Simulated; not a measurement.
# The crystal structure of FeSb₂

FeSb₂, orthorhombic, space group Pnnm (No. 58); a = 5.666 Å, b = 6.496 Å and c = 3.414 Å. The picture shows the structure after relaxing cell and atoms with r²SCAN.

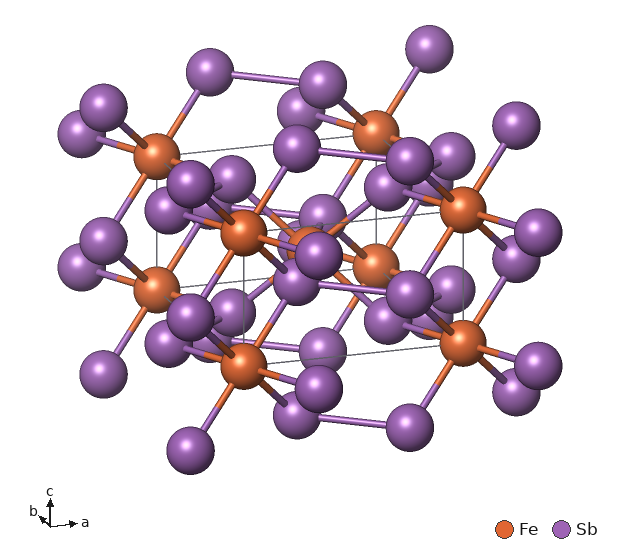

The frame is the conventional cell. Atoms beyond the cell are drawn where they complete the neighbours of those inside.

Each Fe has six Sb neighbours, 2.58 Å away, at the corners of an octahedron. The FeSb₆ octahedra share edges and corners with one another. Each Sb is bound to three Fe and one Sb. The bonds link all atoms into one three-dimensional net.

The conventional cell holds 2 formula units in 125.7 Å³, which makes a density of 7.91 g/cm³. The relaxed cell's volume is 3.6 % larger than the measured one.

The run (cell relaxation, r2SCAN, spin-polarised, FeSb2, 6 atoms, k-mesh 6×5×10, cutoff 500 eV) took 8.6 min on 4 threads of Arm Neoverse V1, shared host.
